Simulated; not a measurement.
# BH2 (doublet): HSE06, B2PLYP, RPA-PBE over vertical spin and charge gaps and displaced geometries, cc-pVTZ

Aim: run BH2 (doublet) with these functionals over vertical spin and charge gaps and displaced geometries, and hold them against the top wave-function level at the same points.

Method: cc-pVTZ, all electrons in the functionals, frozen cores in the correlation of double hybrids and RPA; program: unnamed code, Gaussian basis.

The runs, in order: HSE06, B2PLYP, RPA-PBE, at charge 0, doublet; charge 0, quartet; charge 1, singlet; charge 1, triplet; displaced geometry v1; displaced geometry v2 (not every functional at every point).

24 further runs of the same task are left out: 5 for a known fault of the program, 8 that didn't finish, 11 set aside as unsound or not needed.

### 1 The system

The geometry is a PBE0/def2-TZVP stationary point (not a proven minimum).

3 atoms, charge 0, spin multiplicity 2.

Atoms are counted from 1 here; the program's logs count them from 0.

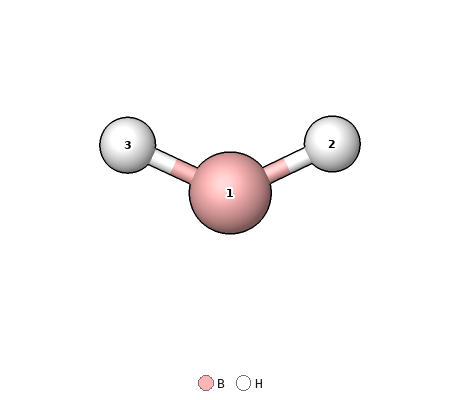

The structure; boron pink, hydrogen white; atoms are numbered from 1 in the order of the file.

No dispersion term is added. HSE06 is the plane-wave form.

The geometry shown and the zero of energy belong to the point charge 0, doublet. The yardstick, UCCSDT(Q), and other wave-function levels (R restricted, U unrestricted, valence and pair active spaces) come from earlier runs.

### 2 HSE06, charge 0, doublet

Contents of in.yaml:

```yaml
crystal:
  periodic: [false, false, false]
  atoms:
    - {symbol: B, position_ang: [0.000000, -0.080006, 0.000000]}
    - {symbol: H, position_ang: [0.000000, 0.429067, -1.077008]}
    - {symbol: H, position_ang: [0.000000, 0.429067, 1.077008]}
basis:
  gaussian: {orbitals: cc-pVTZ}
magnetization: {spin_polarized: true, initial_magnetization: 1}
hamiltonian: {xc: {name: HSE06}}
```

On the command line:

```
$ dft run in.yaml --threads 1 --pin off --events-out ev --progress --plain --max-ram 2393MiB
```

The log of the run:

```text
Functional definition: HSE06
  name "HSE06"
  cite "Heyd, Scuseria & Ernzerhof, J. Chem. Phys. 118, 8207 (2003) doi:10.1063/1.1564060"
  cite "Krukau, Vydrov, Izmaylov & Scuseria, J. Chem. Phys. 125, 224106 (2006) doi:10.1063/1.2404663"
  cite "Heyd & Scuseria, J. Chem. Phys. 120, 7274 (2004) doi:10.1063/1.1668634"
  cite "Ernzerhof & Perdew, J. Chem. Phys. 109, 3313 (1998) doi:10.1063/1.476928"
  cite "Perdew, Burke & Ernzerhof, Phys. Rev. Lett. 77, 3865 (1996) doi:10.1103/PhysRevLett.77.3865"
  parent pbe
  parameter a = 0.25
  parameter omega = 0.11/bohr
  # The whole range is PBE's own exchange, as in plane waves. The composition of these papers is wPBEh.
  exchange = pbe_x - a*pbe_x_sr(omega) + a*exact_x_sr(omega)
  correlation = pbe_c
332 factors; their error is unknown
35 factors; integrals over basis functions are off by at most 4.2e-6 eV
mean field evaluation 1: about -704.0885 eV, gradient 8.1e0 eV
mean field evaluation 2: about -704.4671 eV, gradient 3.6e0 eV
mean field evaluation 4: about -704.5623 eV, gradient 1.1e-1 eV
mean field evaluation 8: about -704.5571 eV, gradient 1.8e-2 eV
mean field evaluation 16: about -703.8992 eV, gradient 3.8e0 eV
mean field -704.55712441 eV, -25.8919967561 hartree, gradient 6.4e-5 eV, S^2 0.751947; 1 other end points of the search recorded, 0 dependent functions left out
reference -704.55715584 eV, -25.8919979110 hartree; 4, 3 occupied and 54, 55 virtual orbitals, 332 factors
Total energy: -704.55715584 eV, -25.8919979110 hartree
```

Wall time 0.57 s (1 thread of Arm Neoverse V2, shared host).

From the report: ⟨S²⟩ of the determinant 0.752 (pure doublet: 0.75).

### 3 HSE06, charge 0, quartet

in.yaml: that of step 2 with these lines changed.

```diff
@@ -8,3 +8,3 @@
   gaussian: {orbitals: cc-pVTZ}
-magnetization: {spin_polarized: true, initial_magnetization: 1}
+magnetization: {spin_polarized: true, initial_magnetization: 3}
 hamiltonian: {xc: {name: HSE06}}
```

Same command.

The log of the run (excerpt; [...] marks lines left out):

```text
Functional definition: HSE06
  name "HSE06"
  cite "Heyd, Scuseria & Ernzerhof, J. Chem. Phys. 118, 8207 (2003) doi:10.1063/1.1564060"
  cite "Krukau, Vydrov, Izmaylov & Scuseria, J. Chem. Phys. 125, 224106 (2006) doi:10.1063/1.2404663"
  cite "Heyd & Scuseria, J. Chem. Phys. 120, 7274 (2004) doi:10.1063/1.1668634"
  cite "Ernzerhof & Perdew, J. Chem. Phys. 109, 3313 (1998) doi:10.1063/1.476928"
  cite "Perdew, Burke & Ernzerhof, Phys. Rev. Lett. 77, 3865 (1996) doi:10.1103/PhysRevLett.77.3865"
  parent pbe
[...]
  # The whole range is PBE's own exchange, as in plane waves. The composition of these papers is wPBEh.
[...]
332 factors; their error is unknown
35 factors; integrals over basis functions are off by at most 4.2e-6 eV
[...]
mean field -699.35989164 eV, -25.7010019746 hartree, gradient 1.5e-5 eV, S^2 3.752064; 0 other end points of the search recorded, 0 dependent functions left out
reference -699.35992603 eV, -25.7010032384 hartree; 5, 2 occupied and 53, 56 virtual orbitals, 332 factors
Total energy: -699.35992603 eV, -25.7010032384 hartree
```

Wall time 0.54 s (1 thread of Arm Neoverse V2, shared host).

From the report: ⟨S²⟩ of the determinant 3.752 (pure quartet: 3.75).

From charge 0, doublet: +5.197 eV.

### 4 HSE06, charge 1, singlet

in.yaml: that of step 3 with these lines changed.

```diff
@@ -8,3 +8,3 @@
   gaussian: {orbitals: cc-pVTZ}
-magnetization: {spin_polarized: true, initial_magnetization: 3}
+total_charge: 1
 hamiltonian: {xc: {name: HSE06}}
```

Launched as before.

The log of the run (excerpt; [...] marks lines left out):

```text
Functional definition: HSE06
  name "HSE06"
  cite "Heyd, Scuseria & Ernzerhof, J. Chem. Phys. 118, 8207 (2003) doi:10.1063/1.1564060"
  cite "Krukau, Vydrov, Izmaylov & Scuseria, J. Chem. Phys. 125, 224106 (2006) doi:10.1063/1.2404663"
  cite "Heyd & Scuseria, J. Chem. Phys. 120, 7274 (2004) doi:10.1063/1.1668634"
  cite "Ernzerhof & Perdew, J. Chem. Phys. 109, 3313 (1998) doi:10.1063/1.476928"
  cite "Perdew, Burke & Ernzerhof, Phys. Rev. Lett. 77, 3865 (1996) doi:10.1103/PhysRevLett.77.3865"
  parent pbe
[...]
  # The whole range is PBE's own exchange, as in plane waves. The composition of these papers is wPBEh.
[...]
332 factors; their error is unknown
35 factors; integrals over basis functions are off by at most 4.2e-6 eV
[...]
mean field -695.35256545 eV, -25.5537354535 hartree, gradient 2.4e-5 eV, S^2 0.000000; 0 other end points of the search recorded, 0 dependent functions left out
reference -695.35259230 eV, -25.5537364400 hartree; 3, 3 occupied and 55, 55 virtual orbitals, 332 factors
Total energy: -695.35259230 eV, -25.5537364400 hartree
```

Run time: 0.36 s. Hardware: 1 thread of Arm Neoverse V2, shared host.

From charge 0, doublet: +9.205 eV.

### 5 B2PLYP, charge 0, doublet

in.yaml: that of step 4 with these lines changed.

```diff
@@ -8,3 +8,4 @@
   gaussian: {orbitals: cc-pVTZ}
-total_charge: 1
-hamiltonian: {xc: {name: HSE06}}
+magnetization: {spin_polarized: true, initial_magnetization: 1}
+hamiltonian: {xc: {name: B2PLYP}}
+correlation: {electrons: outside_noble_gas}
```

Same command.

The log of the run (excerpt; [...] marks lines left out):

```text
Functional definition: B2PLYP
  name "B2PLYP"
  cite "Grimme, J. Chem. Phys. 124, 034108 (2006) doi:10.1063/1.2148954"
  cite "Becke, Phys. Rev. A 38, 3098 (1988) doi:10.1103/PhysRevA.38.3098"
  cite "Lee, Yang & Parr, Phys. Rev. B 37, 785 (1988) doi:10.1103/PhysRevB.37.785"
[...]
325 factors; integrals over basis functions are off by at most 7.8e-4 eV
[...]
mean field -704.22250732 eV, -25.8796998048 hartree, gradient 9.1e-6 eV, S^2 0.752114; 2 other end points of the search recorded, 0 dependent functions left out
1 core orbitals not correlated: weight in the atoms' cores, before any rotation towards them, 1.000 or more for the frozen orbitals, at most 0.000 for the correlated occupied ones
reference -704.22262092 eV, -25.8797039797 hartree; 3, 2 occupied and 54, 55 virtual orbitals, 325 factors
second order -2.73430123 eV of doubles, -0.00000000 eV of singles
Total energy: -704.96088226 eV, -25.9068345833 hartree
```

Wall time 0.6 s (1 thread of Arm Neoverse V2, shared host).

From the report: ⟨S²⟩ of the determinant 0.752 (pure doublet: 0.75).

### 6 B2PLYP, charge 0, quartet

in.yaml: that of step 5 with these lines changed.

```diff
@@ -8,3 +8,3 @@
   gaussian: {orbitals: cc-pVTZ}
-magnetization: {spin_polarized: true, initial_magnetization: 1}
+magnetization: {spin_polarized: true, initial_magnetization: 3}
 hamiltonian: {xc: {name: B2PLYP}}
```

Launched as before.

The log of the run (excerpt; [...] marks lines left out):

```text
Functional definition: B2PLYP
  name "B2PLYP"
  cite "Grimme, J. Chem. Phys. 124, 034108 (2006) doi:10.1063/1.2148954"
  cite "Becke, Phys. Rev. A 38, 3098 (1988) doi:10.1103/PhysRevA.38.3098"
  cite "Lee, Yang & Parr, Phys. Rev. B 37, 785 (1988) doi:10.1103/PhysRevB.37.785"
[...]
325 factors; integrals over basis functions are off by at most 7.8e-4 eV
[...]
mean field -698.75734526 eV, -25.6788588035 hartree, gradient 5.2e-6 eV, S^2 3.755124; 0 other end points of the search recorded, 0 dependent functions left out
1 core orbitals not correlated: weight in the atoms' cores, before any rotation towards them, 1.000 or more for the frozen orbitals, at most 0.000 for the correlated occupied ones
reference -698.75746260 eV, -25.6788631158 hartree; 4, 1 occupied and 53, 56 virtual orbitals, 325 factors
second order -2.65221013 eV of doubles, -0.00000000 eV of singles
Total energy: -699.47355934 eV, -25.7051791855 hartree
```

Run time: 0.54 s. Hardware: 1 thread of Arm Neoverse V2, shared host.

From the report: ⟨S²⟩ of the determinant 3.755 (pure quartet: 3.75).

From charge 0, doublet: +5.487 eV.

### 7 B2PLYP, charge 1, singlet

in.yaml: that of step 6 with these lines changed.

```diff
@@ -8,3 +8,3 @@
   gaussian: {orbitals: cc-pVTZ}
-magnetization: {spin_polarized: true, initial_magnetization: 3}
+total_charge: 1
 hamiltonian: {xc: {name: B2PLYP}}
```

Launched as before.

The log of the run (excerpt; [...] marks lines left out):

```text
Functional definition: B2PLYP
  name "B2PLYP"
  cite "Grimme, J. Chem. Phys. 124, 034108 (2006) doi:10.1063/1.2148954"
  cite "Becke, Phys. Rev. A 38, 3098 (1988) doi:10.1103/PhysRevA.38.3098"
  cite "Lee, Yang & Parr, Phys. Rev. B 37, 785 (1988) doi:10.1103/PhysRevB.37.785"
[...]
325 factors; integrals over basis functions are off by at most 7.8e-4 eV
[...]
mean field -695.28909443 eV, -25.5514029365 hartree, gradient 3.6e-6 eV, S^2 0.000000; 0 other end points of the search recorded, 0 dependent functions left out
1 core orbitals not correlated: weight in the atoms' cores, before any rotation towards them, 1.000 or more for the frozen orbitals, at most 0.000 for the correlated occupied ones
reference -695.28919584 eV, -25.5514066632 hartree; 2, 2 occupied and 55, 55 virtual orbitals, 325 factors
second order -2.33656944 eV of doubles, -0.00000000 eV of singles
Total energy: -695.92006959 eV, -25.5745908459 hartree
```

Run time: 0.39 s. Hardware: 1 thread of Arm Neoverse V2, shared host.

From charge 0, doublet: +9.041 eV.

### 8 B2PLYP, charge 1, triplet

in.yaml: that of step 7 with these lines changed.

```diff
@@ -9,2 +9,3 @@
 total_charge: 1
+magnetization: {spin_polarized: true, initial_magnetization: 2}
 hamiltonian: {xc: {name: B2PLYP}}
```

Same command.

The log of the run (excerpt; [...] marks lines left out):

```text
Functional definition: B2PLYP
  name "B2PLYP"
  cite "Grimme, J. Chem. Phys. 124, 034108 (2006) doi:10.1063/1.2148954"
  cite "Becke, Phys. Rev. A 38, 3098 (1988) doi:10.1103/PhysRevA.38.3098"
  cite "Lee, Yang & Parr, Phys. Rev. B 37, 785 (1988) doi:10.1103/PhysRevB.37.785"
[...]
325 factors; integrals over basis functions are off by at most 7.8e-4 eV
[...]
mean field -690.85965024 eV, -25.3886238649 hartree, gradient 2.1e-6 eV, S^2 2.010439; 2 other end points of the search recorded, 0 dependent functions left out
1 core orbitals not correlated: weight in the atoms' cores, before any rotation towards them, 1.000 or more for the frozen orbitals, at most 0.000 for the correlated occupied ones
reference -690.85975762 eV, -25.3886278109 hartree; 3, 1 occupied and 54, 56 virtual orbitals, 325 factors
second order -1.87075433 eV of doubles, -0.00000000 eV of singles
Total energy: -691.36486129 eV, -25.4071900284 hartree
```

Wall time 0.6 s (1 thread of Arm Neoverse V2, shared host).

From the report: ⟨S²⟩ of the determinant 2.010 (pure triplet: 2.00).

From charge 0, doublet: +13.596 eV.

### 9 B2PLYP, displaced geometry v1

Contents of in.yaml:

```yaml
crystal:
  periodic: [false, false, false]
  atoms:
    - {symbol: B, position_ang: [-0.003638, -0.082130, 0.005101]}
    - {symbol: H, position_ang: [-0.004471, 0.410801, -1.083060]}
    - {symbol: H, position_ang: [0.043493, 0.470111, 1.028343]}
basis:
  gaussian: {orbitals: cc-pVTZ}
magnetization: {spin_polarized: true, initial_magnetization: 1}
hamiltonian: {xc: {name: B2PLYP}}
correlation: {electrons: outside_noble_gas}
```

The command is unchanged.

The log of the run (excerpt; [...] marks lines left out):

```text
Functional definition: B2PLYP
  name "B2PLYP"
  cite "Grimme, J. Chem. Phys. 124, 034108 (2006) doi:10.1063/1.2148954"
  cite "Becke, Phys. Rev. A 38, 3098 (1988) doi:10.1103/PhysRevA.38.3098"
  cite "Lee, Yang & Parr, Phys. Rev. B 37, 785 (1988) doi:10.1103/PhysRevB.37.785"
[...]
325 factors; integrals over basis functions are off by at most 8.3e-4 eV
[...]
mean field -704.21693040 eV, -25.8794948568 hartree, gradient 2.8e-6 eV, S^2 0.752030; 2 other end points of the search recorded, 0 dependent functions left out
1 core orbitals not correlated: weight in the atoms' cores, before any rotation towards them, 1.000 or more for the frozen orbitals, at most 0.000 for the correlated occupied ones
reference -704.21704372 eV, -25.8794990211 hartree; 3, 2 occupied and 54, 55 virtual orbitals, 325 factors
second order -2.72922529 eV of doubles, -0.00000000 eV of singles
Total energy: -704.95393454 eV, -25.9065792596 hartree
```

Wall time 0.63 s (1 thread of Arm Neoverse V2, shared host).

From the report: ⟨S²⟩ of the determinant 0.752 (pure doublet: 0.75).

From charge 0, doublet: +0.007 eV.

(Part 1 of 2 ends here.)
